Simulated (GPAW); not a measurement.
# GaAs: how losses change with momentum transfer

GaAs (space group F4̄3m, No. 216), with a = 5.654 Å. GPAW computed the loss function with LDA in the random-phase approximation, with local fields, on 16 × 16 × 16 k-points and with Lorentzian lines of 0.20 eV full width. Each curve belongs to one momentum that the fast electron hands over, and is widened by a Gaussian of 0.8 eV, much as a spectrometer would do.

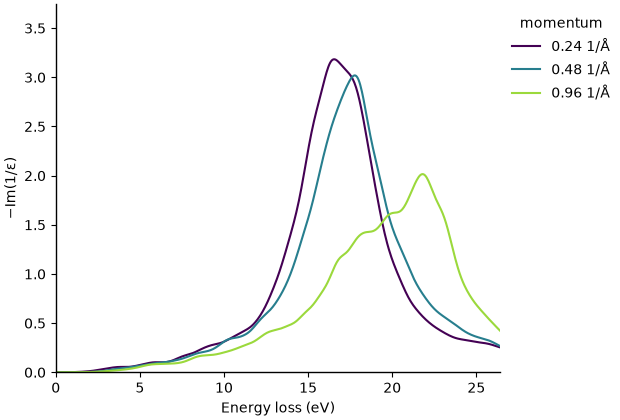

| momentum (1/Å) | highest point (eV) | its height |
| --- | --- | --- |
| 0.24 | 16.6 | 3.18 |
| 0.48 | 17.8 | 3.02 |
| 0.96 | 21.8 | 2.02 |

The highest point moves up with momentum, from 16.6 to 21.8 eV. Such a step can come from weight that passes from one maximum to another, rather than from one excitation that shifts. The momentum points along a body diagonal of the cube.

Measured cost of this study's runs, whether or not they are used above (GPAW, LDA, GaAs, 2 atoms, cutoff 500 eV), all on 1 thread of Arm Neoverse V2, shared host:

| run | k-mesh | local-field cutoff | wall time |
| --- | --- | --- | --- |
| SCF | 7×7×7 | – | 3.6 s |
| states at fixed density | 16×16×16 | – | 89 s |
| loss spectrum | 16×16×16 | 50 eV | 52 s |

Each time is that of one step. Some steps read the files of earlier runs, which need not all be listed here.
